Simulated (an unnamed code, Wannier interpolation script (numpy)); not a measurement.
# SbAs: Hall response under strain

Aim: follow the Hall conductivities of SbAs as the cell is strained.

Method: PBE, plane waves, spinors with spin–orbit coupling; Wannier interpolation on the unnamed code's states.

**1. Set-up**

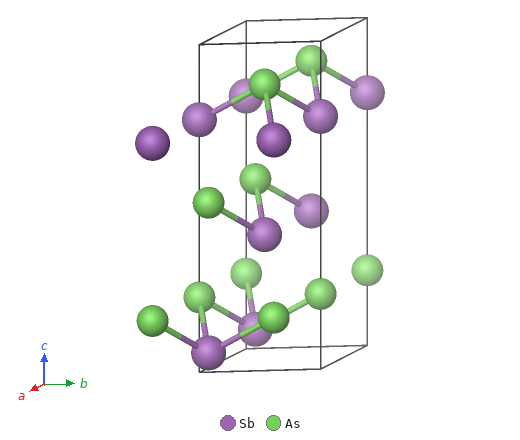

Start, viewed slightly off an axis; antimony purple, arsenic green. 2×1×1 cells are drawn. This picture shows the conventional cell, with its axes. Bonds to atoms that aren't drawn are left out. Some periodic images of atoms are drawn too.

Structure file:

```cif
data_structure
_symmetry_space_group_name_H-M 'R3m:H'
_symmetry_Int_Tables_number 160
_cell_length_a 4.0654
_cell_length_b 4.0654
_cell_length_c 11.1498
_cell_angle_alpha 90.000
_cell_angle_beta 90.000
_cell_angle_gamma 120.000
_cell_volume 159.59
loop_
_atom_site_label
_atom_site_type_symbol
_atom_site_symmetry_multiplicity
_atom_site_Wyckoff_symbol
_atom_site_fract_x
_atom_site_fract_y
_atom_site_fract_z
_atom_site_occupancy
Sb1 Sb 3 a 0.66667 0.33333 0.10423 1
As1 As 3 a 0.00000 0.00000 0.22910 1
```

The cell is taken from the Materials Project. The cell comes from a database of computed structures and need not be a phase that has been made.

**2. SCF on spinors, the unnamed code**

Without spin–orbit coupling the spin Hall conductivity of a non-magnetic crystal vanishes, so the run uses two-component states. It also sets the energy scale for the windows of the Wannier step. A path through the zone is solved too, as a test for the model.

The input, input.yaml:

```yaml
crystal:
  lattice:
    - [2.0327141219, 1.1735880455, 3.7165943]
    - [-2.0327141219, 1.1735880455, 3.7165943]
    - [0.0, -2.3471760909, 3.7165943]
  atoms:
    - { symbol: Sb, position: [0.22909841, 0.22909841, 0.22909841] }
    - { symbol: As, position: [0.77089959, 0.77089959, 0.77089959] }
kpoints:
  mp_grid: { grid: [6, 6, 6] }
  band_path:
    path:
      - [0.0, 0.0, 0.0]
      - [-0.5, -0.5, -0.5]
      - [-0.2331403558, -0.7668596442, -0.5]
      - [0.2331403558, -0.5, -0.2331403558]
      - [0.0, -0.5, 0.0]
      - [0.0, 0.0, 0.0]
    npoints: 15
scf:
  occupations: { method: fermi_dirac, width: 0.05 }
  n_extra_bands: 8
  max_iter: 120
hamiltonian:
  xc: pbe
magnetization:
  noncollinear: true
  spin_orbit: true
output:
  write_bands: true
  eigenvalues: true
checkpoint:
  write: ck
```

On the command line:

```sh
$ dft run input.yaml --threads 4 --pin off --max-ram 9216MiB --backend cpu --events-out ev --progress --plain --runs-dir out
```

Numbers of over 12 decimals in the logs are rounded to 6 here.

Output:

```text
scf.n_extra_bands = 8 over 30 filled bands (N_el = 30.0): the run solves 38 bands
Engine: dft, x86_64-unknown-linux-gnu
Pseudopotentials: kind: paw_fr
Pseudopotential: Sb, paw_fr, valence charge 15, recommended cutoff 420 eV (normal), Sb.paw#standard-fr
Pseudopotential: As, paw_fr, valence charge 15, recommended cutoff 420 eV (normal), As.paw#standard-fr
Functional definition: PBE
[...]
k-point 0: bands = [... 26 lower, 8.0439, 8.0439, 8.2631, 8.2631, 11.6962, 11.6962, 12.6100, 12.6100, ... 4 higher]
  k-point 1: bands = [... 26 lower, 7.9422, 7.9811, 8.2974, 8.3650, 11.5704, 11.5720, 12.0631, 12.2185, ... 4 higher]
  k-point 2: bands = [... 26 lower, 7.7019, 7.7169, 8.8267, 8.9463, 10.4100, 10.5764, 11.0149, 11.0364, ... 4 higher]
  k-point 31: bands = [... 26 lower, 8.5663, 8.5663, 9.2811, 9.2811, 10.4216, 10.4216, 10.7882, 10.7882, ... 4 higher]
[key lines of the parts left out:]
SCF converged after 8 iterations
Magnetization: |M| = 0.0000 μB,  M = (+0.0000, +0.0000, +0.0000) μB
Free energy (F): -11343.211013 eV
Fermi energy:    9.844568 eV
```

Run time: 7 s. Hardware: 4 threads of Intel Xeon Platinum 8488C (Sapphire Rapids), shared host; peak memory 0.65 GiB; 23 s of CPU time.

This step gave:

```
Fermi energy : 9.845 eV
```

The run, held to time reversal, converged; its Fermi energy lies at 9.84 eV on this program's zero.

**3. Overlaps and projections**

Hall sums need up to millions of k-points, far too many to solve directly. Wannier functions carry the Hamiltonian from a coarse mesh to any point. States in the frozen window are kept exactly on the mesh, and the wide outer window gives the s and p orbitals states to project on.

Trial orbitals: Sb 5s, Sb 5p, As 4s and As 4p (16 spinor functions). The windows are counted from the Fermi energy of the run before: outer to 11.0 eV above it, frozen to 0.8 eV.

input.yaml, the sections that differ from step 2:

```yaml
kpoints:
  mp_grid: { grid: [6, 6, 6] }
checkpoint:
  read: ck
output:
  wannier:
    kmesh: [4, 4, 4]
    projections:
      - { species: Sb, l: s, shell: 5 }
      - { species: Sb, l: p, shell: 5 }
      - { species: As, l: s, shell: 4 }
      - { species: As, l: p, shell: 4 }
    seedname: w
    disentanglement: { window: [-3.82, 20.87], frozen_window: [-3.82, 10.68] }
# crystal, scf, hamiltonian, magnetization: as in step 2
```

Output:

```text
[...]
Crystal: 2 atoms, lattice volume = 53.197 Å³
Basis set: ecut = 420 eV, 1027 PW (Γ)
Bands: 38, of which v1, the nominal top of the filled ones, is band 30 counted from 1 (29 counted from 0)
Symmetry: 6 space group operations + 6 with time reversal
[...]
k-points: 32 of 216 (time reversal used)
Projection manifold: j_resolved (fully-relativistic pseudo-atomic orbitals)
[...]
k-point 0: bands = [... 26 lower, 8.0439, 8.0439, 8.2631, 8.2631, 11.6962, 11.6962, 12.6100, 12.6100, ... 4 higher]
  k-point 1: bands = [... 26 lower, 7.9422, 7.9811, 8.2974, 8.3650, 11.5704, 11.5720, 12.0630, 12.2185, ... 4 higher]
  k-point 2: bands = [... 26 lower, 7.7018, 7.7169, 8.8267, 8.9463, 10.4100, 10.5765, 11.0149, 11.0364, ... 4 higher]
  k-point 31: bands = [... 26 lower, 8.5663, 8.5663, 9.2810, 9.2810, 10.4216, 10.4216, 10.7882, 10.7882, ... 4 higher]
[key lines of the parts left out:]
SCF converged after 3 iterations
Magnetization: |M| = 0.0000 μB,  M = (+0.0000, +0.0000, +0.0000) μB
Free energy (F): -11343.211013 eV
Fermi energy:    9.844568 eV
```

Wall time 8.5 s (4 threads); peak memory 0.64 GiB; 29 s of CPU time.

The run wrote the overlaps, projections and energies for the next step.

**4. Berry-phase sums**

The spin Berry curvature peaks sharply where spin–orbit coupling splits states near the Fermi energy, so the sum is repeated on finer meshes, and a temperature smooths the occupation step.

A script picks the subspace from the projections, lowers the spread by a short descent, and takes spin and orbital operators from the orthonormalised projections. Pairs of states closer than 0.02 eV are damped in the spin and orbital sums (the key broadening serves the optics alone). Meshes are rounded to multiples of the Wannier mesh, and the results are averaged over the point group, which imposes its zeros and equalities. The tops of the windows are set anew from the energies on the Wannier mesh. 

The input, berry.in:

```
seed = w
model = projections
fermi_energy = 9.84457
temperature = 100
threads = 4
electrons = 10
meshes = 28 28 28  64 64 64  92 92 92
reduce_mesh = true
outer_window = -3.82 18.17
frozen_window = -3.82 10.93
subspace_iterations = 15
spread_steps = 150
start = atomic
broadening = 0.1
plane = -0.5 -0.5 -0.0  1 0 0  0 1 0
plane_points = 61
node_window = 0.2
node_mesh = 14
bands_file = bands.tsv
path = 0 0 0  -0.5 -0.5 -0.5  -0.23314036 -0.76685964 -0.5  0.23314036 -0.5 -0.23314036  -0 -0.5 -0  0 0 0
check_window = 1.08
```

On the command line:

```sh
$ python berry.py berry.in
```

Output:

```text
Wannier interpolation of Berry-phase quantities

 bands 50, functions 16, k-points 64 (4 4 4), neighbours 8
 states in the outer window: 18 to 28; frozen: 10 to 14
 subspace: Omega_I = 22.5244 A^2 after 15 iterations; least singular value of the projections 5.02e-01; spread descent 82 steps; share on the trial orbitals 0.9982
 total spread 28.1957 A^2
   n      centre (A)                     spread (A^2)
   1    0.0000   -0.5543    2.9692     1.7183
   2    0.0000   -0.5543    2.9692     1.7183
   3    0.0000   -0.0433    1.8814     1.7343
   4    0.0000   -0.0433    1.8814     1.7343
   5    0.0000   -0.0742    2.6259     2.5002
   6    0.0000   -0.0742    2.6259     2.5002
[...]
sums are averaged over 12 operations of the point group (6 with time reversal)
 Fermi level of the model for 10 electrons at 100 K: 9.9157 eV (+71 meV from the typed one)

 bands on the path within 1.08 eV of the Fermi level: miss against the run's own, r.m.s. 32.8 meV, largest 160 meV (358 levels)
 model ready after 5 s

 anomalous Hall conductivity at the Fermi level (S/cm)
   mesh            T = 0: yz          zx          xy    |  T: yz          zx          xy       seconds   points summed
   28   28   28          0.0         0.0         0.0  |         0.0         0.0         0.0       3.4     21952
   64   64   64          0.0         0.0         0.0  |         0.0         0.0         0.0       4.0     26688
   92   92   92          0.0         0.0         0.0  |         0.0         0.0         0.0      10.5     73984
 mesh 28 28 28: spin Hall z:xy x:yz y:zx     581.2     231.0      80.7; orbital    -274.4    -577.2      76.1; Nernst   0.000   0.000   0.000
 mesh 64 64 64: spin Hall z:xy x:yz y:zx     563.4     291.0      86.9; orbital    -278.6    -557.6      74.2; Nernst   0.000   0.000   0.000
 mesh 92 92 92: spin Hall z:xy x:yz y:zx     584.2     285.5      88.2; orbital    -275.0    -560.8      74.3; Nernst   0.000   0.000   0.000
 largest part removed by the averaging on the shifted mesh 28 28 28 (noise of model and mesh): ahc 69, shc 80, ohc 29

 at the Fermi level, T = 100 K: states below 10.000, density of states 0.289 /eV a cell
[...]
plasma energies xx yy zz (eV):    2.531    2.531    2.401
[...]
spin Hall conductivity ((hbar/e) S/cm); rows current, columns field
   x        -8.6        0.0        0.0
             0.0        8.6      285.5
             0.0      -88.2        0.0
   y         0.0        8.6     -285.5
             8.6        0.0        0.0
            88.2        0.0        0.0
   z         0.0      584.2        0.0
          -584.2        0.0        0.0
             0.0        0.0        0.0
 orbital (atom-centred) Hall conductivity ((hbar/e) S/cm); rows current, columns field
   x       179.6        0.0        0.0
             0.0     -179.6     -560.8
             0.0      -74.3        0.0
   y         0.0     -179.6      560.8
          -179.6        0.0        0.0
            74.3        0.0        0.0
   z         0.0     -275.0        0.0
           275.0        0.0        0.0
             0.0        0.0        0.0
 Berry curvature dipole D_ab:   0.0000   1.0737   0.0000  -1.0737   0.0000   0.0000   0.0000   0.0000   0.0000

[...]
curvature map on 61 x 61 points: largest |Omega| x y z (A^2)       44.5       49.1       31.3

 touching points of neighbouring bands within 0.2 eV: 22 found (1 s; the search isn't exhaustive)
    k (fractional)              lower band  E-EF (eV)  Chern number
   0.2323   0.2323   0.3605        9       0.071 line or unresolved
   0.2226   0.3429   0.2241        9      -0.030 line or unresolved
   0.3428   0.2226   0.2241        9      -0.030 line or unresolved
  -0.2226  -0.3429  -0.2241        9      -0.030 line or unresolved
  -0.3428  -0.2225  -0.2241        9      -0.030 line or unresolved
   0.3846   0.1361   0.1362       11       0.127 line or unresolved
   0.1362   0.3846   0.1363       11       0.127 line or unresolved
   0.0921   0.0921   0.4144       11      -0.038 line or unresolved
  -0.0901  -0.4879  -0.0443       11      -0.020 line or unresolved
  -0.4880  -0.0901  -0.0443       11      -0.020 line or unresolved
  -0.0833  -0.0372  -0.4860       11      -0.034 line or unresolved
  -0.4876  -0.0391  -0.0845       11      -0.032 line or unresolved
  -0.0391  -0.4876  -0.0845       11      -0.032 line or unresolved
  -0.0372  -0.0832  -0.4860       11      -0.034 line or unresolved
   0.0391   0.4876   0.0845       11      -0.032 line or unresolved
   0.4876   0.0391   0.0845       11      -0.032 line or unresolved
   0.0833   0.0373   0.4860       11      -0.034 line or unresolved
   0.0372   0.0833   0.4860       11      -0.034 line or unresolved
   0.0901   0.4879   0.0443       11      -0.020 line or unresolved
   0.4880   0.0901   0.0443       11      -0.020 line or unresolved
   0.3837   0.1448   0.1528       10       0.137       +1
   0.1448   0.3837   0.1528       10       0.137       -1

 done after 25 s
```

Elapsed: 25 s, on 4 threads; peak memory 0.15 GiB; 86 s of CPU time.

Counting electrons on the dense mesh moves the Fermi energy by +71 meV from the typed one; the mesh and smearing of the self-consistent run and the miss of the model all enter. All sums of the script use the moved value.

The model follows the run's bands within 1.08 eV of the Fermi energy to 33 meV r.m.s. and 160 meV at worst, inside the 50 and 400 meV that were set as limits.

On the meshes from coarse to fine the spin Hall component z:xy at 100 K reads 581, 563 and 584 (hbar/e) S/cm. The last step changes it by about 4 %.

T = 100 K, mesh [92, 92, 92]; the frozen window ends at +1.1 eV, and values beyond are untested. Spin Hall conductivity against shift of the Fermi energy, zero at the neutral filling; values in (hbar/e) S/cm:

```csv
shift of the Fermi energy (eV),z:xy,x:yz,y:zx
-1.4,13.9,64.9,-26.1
-1.2,74.8,11.9,60.4
-1.0,115,3.4,7
-0.8,153,14.7,-34.9
-0.6,136,61.4,-39.0
-0.4,170,135,19.9
-0.2,243,220,70.1
0.0,584,286,88.2
0.2,1070,470,147
0.4,723,342,-110
0.6,499,297,-271
0.8,643,332,-182
1.0,446,342,-32.8
1.2,176,368,138
1.4,-207,330,130
```

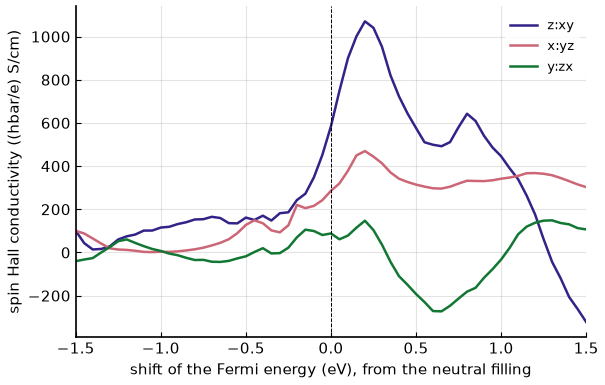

Spin Hall conductivity against shift of the Fermi energy.

**5. Self-consistent run, the unnamed code**

The cell is changed (axial strain +0.040, counted from the unstrained cell), and the chain is run anew.

The cell differs from the one that the last finished run ended in (a 4.396 → 4.499 Å, b 4.396 → 4.499 Å, c 4.396 → 4.499 Å, α 55.1 → 52.6°, β 55.1 → 52.6°, γ 55.1 → 52.6°).

input.yaml, the sections that differ from step 3:

```yaml
crystal:
  lattice:
    - [1.99324019, 1.15079776, 3.86525807]
    - [-1.99324019, 1.15079776, 3.86525807]
    - [0.0, -2.30159552, 3.86525807]
  atoms:
    - { symbol: Sb, position: [0.22909841, 0.22909841, 0.22909841] }
    - { symbol: As, position: [0.77089959, 0.77089959, 0.77089959] }
kpoints:
  mp_grid: { grid: [6, 6, 6] }
  band_path:
    path:
      - [0.0, 0.0, 0.0]
      - [0.5, 0.5, 0.5]
      - [0.7742384655, 0.2257615345, 0.5]
      - [0.5, -0.2257615345, 0.2257615345]
      - [0.5, 0.0, 0.0]
      - [0.0, 0.0, 0.0]
    npoints: 15
output:
  write_bands: true
  eigenvalues: true
checkpoint:
  write: ck
# scf, hamiltonian, magnetization: as in step 3
```

On the command line:

```sh
$ dft run input.yaml --threads 4 --pin off --max-ram 9216MiB --backend cpu --events-out ev --progress --plain --runs-dir out
```

Output:

```text
[...]
Crystal: 2 atoms, lattice volume = 53.197 Å³
Basis set: ecut = 420 eV, 1045 PW (Γ)
Bands: 38, of which v1, the nominal top of the filled ones, is band 30 counted from 1 (29 counted from 0)
Symmetry: 6 space group operations + 6 with time reversal
[...]
k-points: 32 of 216 (time reversal used)
Projection manifold: j_resolved (fully-relativistic pseudo-atomic orbitals)
[...]
k-point 0: bands = [... 26 lower, 8.2168, 8.2168, 8.5168, 8.5168, 11.7503, 11.7503, 12.6200, 12.6200, ... 4 higher]
  k-point 1: bands = [... 26 lower, 7.9503, 8.0823, 8.2634, 8.2728, 11.6171, 11.6205, 12.1449, 12.3055, ... 4 higher]
  k-point 2: bands = [... 26 lower, 7.7605, 7.7744, 8.7103, 8.8196, 10.3141, 10.4513, 11.0418, 11.0458, ... 4 higher]
  k-point 31: bands = [... 26 lower, 8.8053, 8.8053, 9.7059, 9.7059, 10.7397, 10.7397, 11.1217, 11.1217, ... 4 higher]
[key lines of the parts left out:]
SCF converged after 8 iterations
Magnetization: |M| = 0.0000 μB,  M = (+0.0000, +0.0000, +0.0000) μB
Free energy (F): -11343.181561 eV
Fermi energy:    9.821074 eV
```

It took 6.1 s on 4 threads; peak memory 0.64 GiB; 22 s of CPU time.

This step gave:

```yaml
fermi_energy: 9.821 eV
```

The run, held to time reversal, converged; its Fermi energy lies at 9.82 eV on this program's zero.

**6. The Wannier set**

The Wannier step is made anew for this run.

Trial orbitals: Sb 5s, Sb 5p, As 4s and As 4p (16 spinor functions). The windows are counted from the Fermi energy of the run before: outer to 10.8 eV above it, frozen to 1.0 eV.

input.yaml, the sections that differ from step 5:

```yaml
kpoints:
  mp_grid: { grid: [6, 6, 6] }
checkpoint:
  read: ck
output:
  wannier:
    kmesh: [4, 4, 4]
    projections:
      - { species: Sb, l: s, shell: 5 }
      - { species: Sb, l: p, shell: 5 }
      - { species: As, l: s, shell: 4 }
      - { species: As, l: p, shell: 4 }
    seedname: w
    disentanglement: { window: [-3.85, 20.67], frozen_window: [-3.85, 10.82] }
# crystal, scf, hamiltonian, magnetization: as in step 5
```

Output:

```text
[...]
Crystal: 2 atoms, lattice volume = 53.197 Å³
Basis set: ecut = 420 eV, 1045 PW (Γ)
Bands: 38, of which v1, the nominal top of the filled ones, is band 30 counted from 1 (29 counted from 0)
Symmetry: 6 space group operations + 6 with time reversal
[...]
k-points: 32 of 216 (time reversal used)
Projection manifold: j_resolved (fully-relativistic pseudo-atomic orbitals)
[...]
k-point 0: bands = [... 26 lower, 8.2168, 8.2168, 8.5168, 8.5168, 11.7503, 11.7503, 12.6200, 12.6200, ... 4 higher]
  k-point 1: bands = [... 26 lower, 7.9503, 8.0823, 8.2634, 8.2728, 11.6171, 11.6205, 12.1449, 12.3055, ... 4 higher]
  k-point 2: bands = [... 26 lower, 7.7604, 7.7744, 8.7103, 8.8196, 10.3141, 10.4513, 11.0418, 11.0458, ... 4 higher]
  k-point 31: bands = [... 26 lower, 8.8053, 8.8053, 9.7059, 9.7059, 10.7397, 10.7397, 11.1217, 11.1217, ... 4 higher]
[key lines of the parts left out:]
SCF converged after 3 iterations
Magnetization: |M| = 0.0000 μB,  M = (+0.0000, +0.0000, +0.0000) μB
Free energy (F): -11343.181561 eV
Fermi energy:    9.821081 eV
```

Run time: 8.6 s. Hardware: 4 threads; peak memory 0.65 GiB.

The run wrote the overlaps, projections and energies for the next step.

[end of part 1 of 2]

[Logs and program files are shortened in this print: banners, set-up blocks, solver, clock and traceback lines can be left out without a mark of their own.]

[Logs are printed without paths, hosts, clocks, repeated set-up lines and the standing remarks that a program may print on its own settings, such as how far it seeks lower states.]

[Hosts, paths, dates, database ids (printed as entryN), source tags and the programs' standing remarks are cut or masked in the printed files.]

[Where a cell is said to come from a database of computed structures, the database is the Materials Project.]

[Lattice constants of own cells that a recipe calls measured were typed without a cited source.]
